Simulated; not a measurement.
The structure in question:

```yaml
crystal:
  lattice:
    - [6.47820, 0.00000, 0.00000]
    - [0.00000, 6.47820, 0.00000]
    - [0.00000, 0.00000, 6.47820]
  atoms:
    - { symbol: In, position: [0.00000, 0.00000, 0.00000] }
    - { symbol: Sb, position: [0.25000, 0.25000, 0.75000] }
    - { symbol: In, position: [0.00000, 0.50000, 0.50000] }
    - { symbol: Sb, position: [0.25000, 0.75000, 0.25000] }
    - { symbol: In, position: [0.50000, 0.00000, 0.50000] }
    - { symbol: Sb, position: [0.75000, 0.25000, 0.25000] }
    - { symbol: In, position: [0.50000, 0.50000, 0.00000] }
    - { symbol: Sb, position: [0.75000, 0.75000, 0.75000] }
```

Question: Work out the structure from the coordinates.

Answer: The stoichiometry is InSb. Its lattice is face-centred cubic, its space group F-43m (No. 216). This arrangement goes by the name zinc blende (sphalerite type). Counting shared atoms by their share gives 4 In, 4 Sb, or 8 atoms. Each In atom has four Sb in a tetrahedral arrangement at 2.81 Å around it. Each Sb is bonded to four In in a tetrahedral arrangement at 2.81 Å. The bonds build a three-dimensional framework.

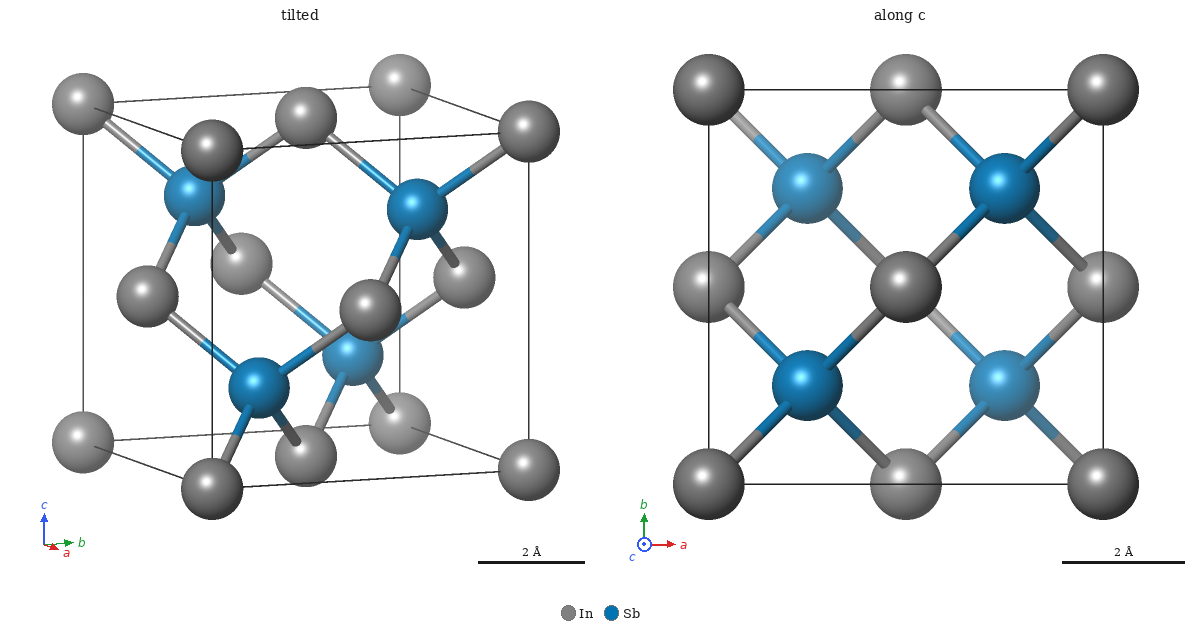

Crystal structure, ball-and-stick style, seen slightly off an axis and along the c axis. The conventional unit cell is outlined; an atom on or near a face, edge or corner is repeated at each equivalent position. Colours: indium grey, antimony blue.

The initial geometry was a structure as deposited in the Crystallography Open Database. Earlier steps of the study may have refined or changed the cell and positions. An electronic-structure calculation with the program was run on it.

Time and hardware: the PBE single point behind this (16 atoms in its input) took 16 s on 4 threads (processor not recorded). Command: `dft run input.yaml --threads 4 --pin off --max-ram 5120MiB --backend cpu --events-out ev --progress --plain --runs-dir out`. The program was a development build.
